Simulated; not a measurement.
# CH6GaN: one molecule under many settings

How do the results and run time of CH6GaN respond when the settings are drawn wide?

Computed with an electronic-structure code, Gaussian basis. Level: the settings change from run to run.

### 1 The geometry

An earlier PBE0-D4 in a triple-zeta def2 set relaxation fixed the geometry.

SMILES `[CH3][GaH][NH2]`, 9 atoms, charge 0, spin multiplicity 1.

Atoms are counted from 1 here; the program's logs count them from 0.

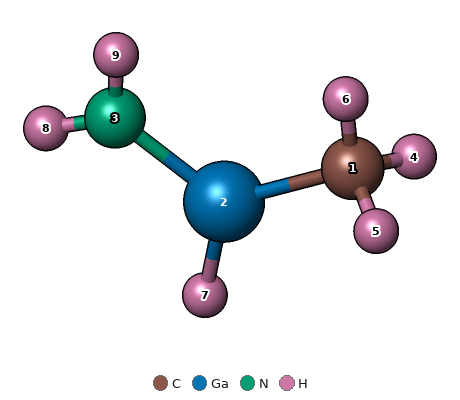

The geometry (carbon brown, gallium blue, nitrogen teal, hydrogen pink); atoms are numbered from 1 in the order of the file.

### 2 SVWN5/aug-cc-pVDZ

Set apart from the defaults: multiplicity 3, a grid of angular degree 11.

The input, in.yaml:

```yaml
crystal:
  periodic: [false, false, false]
  atoms:
    - {symbol: C, position_ang: [-0.279100, 0.944668, -1.124790]}
    - {symbol: Ga, position_ang: [0.513388, -0.531858, -0.104388]}
    - {symbol: N, position_ang: [-0.068180, -0.807640, 1.596756]}
    - {symbol: H, position_ang: [-0.755984, 0.568332, -2.033077]}
    - {symbol: H, position_ang: [0.493364, 1.652233, -1.435637]}
    - {symbol: H, position_ang: [-1.026297, 1.483452, -0.540124]}
    - {symbol: H, position_ang: [1.617887, -1.521304, -0.608688]}
    - {symbol: H, position_ang: [0.276534, -1.536607, 2.197701]}
    - {symbol: H, position_ang: [-0.771612, -0.251286, 2.052236]}
basis:
  gaussian: {orbitals: aug-cc-pVDZ, final_grid: {core_spheres: 5, valence_spheres: 4, degree: 11}}
magnetization: {spin_polarized: true, initial_magnetization: 2}
hamiltonian: {xc: {name: SVWN5}}
output: {forces: true}
```

Launch:

```bash
> dft run in.yaml --threads 2 --pin off --events-out ev --progress --plain --max-ram 32768MiB --backend cpu
```

The log of the run (excerpt; [...] marks lines left out):

```text
Functional definition: SVWN5
  name "SVWN5"
  cite "Dirac, Proc. Camb. Phil. Soc. 26, 376 (1930) doi:10.1017/S0305004100016108"
  cite "Slater, Phys. Rev. 81, 385 (1951) doi:10.1103/PhysRev.81.385"
  cite "Vosko, Wilk & Nusair, Can. J. Phys. 58, 1200 (1980) doi:10.1139/p80-159"
[...]
1298 factors; their error is unknown
[...]
mean field -54892.35647012 eV, -2017.2568929014 hartree, gradient 8.6e-6 eV, S^2 2.001861; 6 other end points of the search recorded, 0 dependent functions left out
[...]
reference -54892.35658295 eV, -2017.2568970479 hartree; 26, 24 occupied and 110, 112 virtual orbitals, 1298 factors
Total energy: -54892.35658295 eV, -2017.2568970479 hartree
Atom 0 at    -0.279100     0.944668    -1.124790 Å, force     0.046570    -0.301920    -0.588021 eV/Å
Atom 1 at     0.513388    -0.531858    -0.104388 Å, force     0.773399     0.272412    -1.928713 eV/Å
Atom 2 at    -0.068180    -0.807640     1.596756 Å, force    -0.590912    -0.175047     1.437311 eV/Å
Atom 3 at    -0.755984     0.568332    -2.033077 Å, force    -0.334552    -0.206622    -0.372840 eV/Å
Atom 4 at     0.493364     1.652233    -1.435637 Å, force     0.578580     0.255843     0.032818 eV/Å
Atom 5 at    -1.026297     1.483452    -0.540124 Å, force    -0.483963     0.166519     0.571734 eV/Å
Atom 6 at     1.617887    -1.521304    -0.608688 Å, force     0.274696     0.158520    -0.078310 eV/Å
Atom 7 at     0.276534    -1.536607     2.197701 Å, force     0.029113    -0.921860     0.366260 eV/Å
Atom 8 at    -0.771612    -0.251286     2.052236 Å, force    -0.292931     0.752156     0.559760 eV/Å
Dipole moment:    -0.365692     0.134056     0.505930 e Å
```

It took 13 s on 2 threads, shared host.

Largest force 2.096 eV/Å, dipole 3.07 D, ⟨S²⟩ 2.002.

### 3 revPBE0/cc-pVTZ-DK

Set apart from the defaults: atoms shaken by 0.15 Å, relativity set to scalar.

The input, in.yaml:

```yaml
crystal:
  periodic: [false, false, false]
  atoms:
    - {symbol: C, position_ang: [-0.341606, 1.161642, -0.952183]}
    - {symbol: Ga, position_ang: [0.525480, -0.638497, -0.013519]}
    - {symbol: N, position_ang: [0.309700, -0.880591, 1.387951]}
    - {symbol: H, position_ang: [-0.564779, 0.690513, -2.068473]}
    - {symbol: H, position_ang: [0.494442, 1.882233, -1.355416]}
    - {symbol: H, position_ang: [-1.080649, 1.252064, -0.518487]}
    - {symbol: H, position_ang: [1.635500, -1.610135, -0.803728]}
    - {symbol: H, position_ang: [0.171409, -1.698233, 2.176619]}
    - {symbol: H, position_ang: [-0.616043, -0.085089, 1.967115]}
basis:
  gaussian: {orbitals: cc-pVTZ-DK}
hamiltonian: {xc: {name: revPBE0}, pseudopotentials: {relativity: scalar}}
output: {forces: true}
```

Same command.

The log of the run (excerpt; [...] marks lines left out):

```text
Functional definition: revPBE0
  name "revPBE0"
  cite "Zhang & Yang, Phys. Rev. Lett. 80, 890 (1998) doi:10.1103/PhysRevLett.80.890"
  cite "Adamo & Barone, J. Chem. Phys. 110, 6158 (1999) doi:10.1063/1.478522"
  cite "Perdew, Burke & Ernzerhof, Phys. Rev. Lett. 77, 3865 (1996) doi:10.1103/PhysRevLett.77.3865"
[...]
1126 factors; their error is unknown
[...]
mean field -55510.99125271 eV, -2039.9913018357 hartree, gradient 1.5e-5 eV, S^2 0.000000; 0 other end points of the search recorded, 0 dependent functions left out
[...]
reference -55510.99129394 eV, -2039.9913033509 hartree; 25, 25 occupied and 162, 162 virtual orbitals, 1126 factors
Total energy: -55510.99129394 eV, -2039.9913033509 hartree
Relativity: scalar
Atom 0 at    -0.341606     1.161642    -0.952183 Å, force    15.629628    -4.985724   -11.603791 eV/Å
Atom 1 at     0.525480    -0.638497    -0.013519 Å, force     4.287187     4.742514   -23.437272 eV/Å
Atom 2 at     0.309700    -0.880591     1.387951 Å, force    -8.803726    -3.459696    27.794133 eV/Å
Atom 3 at    -0.564779     0.690513    -2.068473 Å, force    -0.003791     0.880347     2.719835 eV/Å
Atom 4 at     0.494442     1.882233    -1.355416 Å, force    -2.052994    -0.711396     1.886895 eV/Å
Atom 5 at    -1.080649     1.252064    -0.518487 Å, force   -13.019222     3.137034     7.665967 eV/Å
Atom 6 at     1.635500    -1.610135    -0.803728 Å, force    -0.839202     0.652476     0.293475 eV/Å
Atom 7 at     0.171409    -1.698233     2.176619 Å, force     1.088106     2.643226    -3.041756 eV/Å
Atom 8 at    -0.616043    -0.085089     1.967115 Å, force     3.714013    -2.898783    -2.277485 eV/Å
Dipole moment:    -0.313772    -0.101577     0.459212 e Å
```

Wall time 5.5 s (2 threads, shared host).

Largest force 29.360 eV/Å, dipole 2.72 D.

### 4 wB97M-V/def2-SVP

The input, in.yaml:

```yaml
crystal:
  periodic: [false, false, false]
  atoms:
    - {symbol: C, position_ang: [-0.279100, 0.944668, -1.124790]}
    - {symbol: Ga, position_ang: [0.513388, -0.531858, -0.104388]}
    - {symbol: N, position_ang: [-0.068180, -0.807640, 1.596756]}
    - {symbol: H, position_ang: [-0.755984, 0.568332, -2.033077]}
    - {symbol: H, position_ang: [0.493364, 1.652233, -1.435637]}
    - {symbol: H, position_ang: [-1.026297, 1.483452, -0.540124]}
    - {symbol: H, position_ang: [1.617887, -1.521304, -0.608688]}
    - {symbol: H, position_ang: [0.276534, -1.536607, 2.197701]}
    - {symbol: H, position_ang: [-0.771612, -0.251286, 2.052236]}
basis:
  gaussian: {orbitals: def2-SVP}
hamiltonian: {xc: {name: wB97M-V}}
output: {forces: true}
```

Launched as before.

The log of the run (excerpt; [...] marks lines left out):

```text
Functional definition: wB97M-V
  name "wB97M-V"
  cite "Mardirossian & Head-Gordon, J. Chem. Phys. 144, 214110 (2016) doi:10.1063/1.4952647"
  cite "Becke, J. Chem. Phys. 107, 8554 (1997) doi:10.1063/1.475007"
  cite "Vydrov & Van Voorhis, J. Chem. Phys. 133, 244103 (2010) doi:10.1063/1.3521275"
  # Of w^i u^j: cxij and so on, Table III.
[...]
  gx(w, u) = 1 - cx + cx01*u + cx10*w
  gss(w, u) = css00 + css04*u^4 + css10*w + css20*w^2 + css43*w^4*u^3
  gos(w, u) = cos00 + cos10*w + (cos20 + cos21*u)*w^2 + (cos60 + cos61*u)*w^6
[...]
      + integral(e_c_pw_mod_opposite_spin*gos(b97_w_opposite, b97_u_opposite)) + vv10(b, c)
922 factors; integrals over basis functions are off by at most 1.1e-3 eV
261 factors; integrals over basis functions are off by at most 7.3e-6 eV
[...]
Total energy: -54990.26549353 eV, -2020.8549831465 hartree
Atom 0 at    -0.279100     0.944668    -1.124790 Å, force     0.133295    -0.242587     0.159861 eV/Å
Atom 1 at     0.513388    -0.531858    -0.104388 Å, force     0.013111    -0.050245     0.063469 eV/Å
Atom 2 at    -0.068180    -0.807640     1.596756 Å, force     0.168845     0.074259    -0.482963 eV/Å
Atom 3 at    -0.755984     0.568332    -2.033077 Å, force    -0.118174    -0.081259    -0.223018 eV/Å
Atom 4 at     0.493364     1.652233    -1.435637 Å, force     0.180083     0.177605    -0.080280 eV/Å
Atom 5 at    -1.026297     1.483452    -0.540124 Å, force    -0.191981     0.145745     0.137315 eV/Å
Atom 6 at     1.617887    -1.521304    -0.608688 Å, force    -0.039435     0.041224     0.007211 eV/Å
Atom 7 at     0.276534    -1.536607     2.197701 Å, force     0.102985    -0.248598     0.234534 eV/Å
Atom 8 at    -0.771612    -0.251286     2.052236 Å, force    -0.248729     0.183856     0.183872 eV/Å
Dipole moment:    -0.122054     0.059497     0.146165 e Å
```

Run time: 6.5 s. Hardware: 2 threads, shared host.

Largest force 0.517 eV/Å, dipole 0.96 D.

### 5 HSE06/def2-TZVP

This run has unrestricted orbitals, D3(BJ) dispersion, high accuracy, the search for lower states set to off.

Changes to in.yaml since step 4:

```diff
@@ -13,4 +13,7 @@
 basis:
-  gaussian: {orbitals: def2-SVP}
-hamiltonian: {xc: {name: wB97M-V}}
+  gaussian: {orbitals: def2-TZVP}
+magnetization: {spin_polarized: true, initial_magnetization: 0}
+hamiltonian: {xc: {name: HSE06}, dispersion: d3bj}
+accuracy: high
+scf: {lower_state_search: off}
 output: {forces: true}
```

The command is unchanged.

The log of the run (excerpt; [...] marks lines left out):

```text
Functional definition: HSE06
  name "HSE06"
  cite "Heyd, Scuseria & Ernzerhof, J. Chem. Phys. 118, 8207 (2003) doi:10.1063/1.1564060"
  cite "Krukau, Vydrov, Izmaylov & Scuseria, J. Chem. Phys. 125, 224106 (2006) doi:10.1063/1.2404663"
  cite "Heyd & Scuseria, J. Chem. Phys. 120, 7274 (2004) doi:10.1063/1.1668634"
  cite "Ernzerhof & Perdew, J. Chem. Phys. 109, 3313 (1998) doi:10.1063/1.476928"
  cite "Perdew, Burke & Ernzerhof, Phys. Rev. Lett. 77, 3865 (1996) doi:10.1103/PhysRevLett.77.3865"
  parent pbe
[...]
  # The whole range is PBE's own exchange, as in plane waves. The composition of these papers is wPBEh.
[...]
2637 factors; integrals over basis functions are off by at most 4.7e-9 eV
105 factors; integrals over basis functions are off by at most 1.1e-9 eV
[...]
Atom 0 at    -0.279100     0.944668    -1.124790 Å, force    -0.004336     0.008465    -0.007963 eV/Å
Atom 1 at     0.513388    -0.531858    -0.104388 Å, force     0.004559    -0.001701    -0.005903 eV/Å
Atom 2 at    -0.068180    -0.807640     1.596756 Å, force     0.000303    -0.005281     0.009794 eV/Å
Atom 3 at    -0.755984     0.568332    -2.033077 Å, force    -0.002531    -0.000627    -0.004293 eV/Å
Atom 4 at     0.493364     1.652233    -1.435637 Å, force     0.002795     0.003982    -0.001587 eV/Å
Atom 5 at    -1.026297     1.483452    -0.540124 Å, force    -0.003447     0.003346     0.001600 eV/Å
Atom 6 at     1.617887    -1.521304    -0.608688 Å, force     0.008036    -0.007537    -0.003253 eV/Å
Atom 7 at     0.276534    -1.536607     2.197701 Å, force     0.001676    -0.005877     0.006746 eV/Å
Atom 8 at    -0.771612    -0.251286     2.052236 Å, force    -0.007054     0.005231     0.004859 eV/Å
Dipole moment:    -0.109529     0.065276     0.109810 e Å
Checks for a lower state left out: stability, starts, cluster_reference, orbital_swaps, neighbouring_geometries, increment
```

Wall time 17 s (2 threads, shared host); peak memory 0.69 GiB.

Largest force 0.012 eV/Å, dipole 0.81 D, ⟨S²⟩ 0.000.

### 6 BLYP/def2-SVPD

This run has charge +1, multiplicity 2, D3(BJ) with three-body dispersion, relativity set to none.

Changes to in.yaml since step 5:

```diff
@@ -13,7 +13,5 @@
 basis:
-  gaussian: {orbitals: def2-TZVP}
-magnetization: {spin_polarized: true, initial_magnetization: 0}
-hamiltonian: {xc: {name: HSE06}, dispersion: d3bj}
-accuracy: high
-scf: {lower_state_search: off}
-output: {forces: true}
+  gaussian: {orbitals: def2-SVPD}
+total_charge: 1
+magnetization: {spin_polarized: true, initial_magnetization: 1}
+hamiltonian: {xc: {name: BLYP}, dispersion: d3bjatm, pseudopotentials: {relativity: none}}
```

Same command.

The log of the run:

```text
Functional definition: BLYP
  name "BLYP"
  cite "Becke, Phys. Rev. A 38, 3098 (1988) doi:10.1103/PhysRevA.38.3098"
  cite "Lee, Yang & Parr, Phys. Rev. B 37, 785 (1988) doi:10.1103/PhysRevB.37.785"
  parameter beta = 0.0042
  parameter a = 0.04918
  parameter b = 0.132
  parameter c = 0.2533
  parameter d = 0.349
  exchange = b88_x(beta = beta)
  correlation = lyp_c(a = a, b = b, c = c, d = d)
1143 factors; their error is unknown
mean field evaluation 1: about -54951.6152 eV, gradient 8.7e1 eV
mean field evaluation 2: about -54817.1595 eV, gradient 1.5e2 eV
mean field evaluation 4: about -54973.5786 eV, gradient 4.7e1 eV
mean field evaluation 8: about -54984.0169 eV, gradient 1.6e1 eV
mean field evaluation 16: about -54986.2200 eV, gradient 2.7e-1 eV
mean field evaluation 32: about -54986.1754 eV, gradient 2.1e-5 eV
mean field -54986.17536755 eV, -2020.7046737893 hartree, gradient 2.1e-5 eV, S^2 0.755151; 4 other end points of the search recorded, 0 dependent functions left out
reference -54986.17570830 eV, -2020.7046863115 hartree; 25, 24 occupied and 101, 102 virtual orbitals, 1143 factors
Total energy: -54986.45422035 eV, -2020.7149214405 hartree
```

It took 12 s on 2 threads, shared host.

⟨S²⟩ 0.755.

(Continued in part 2 of 2.)
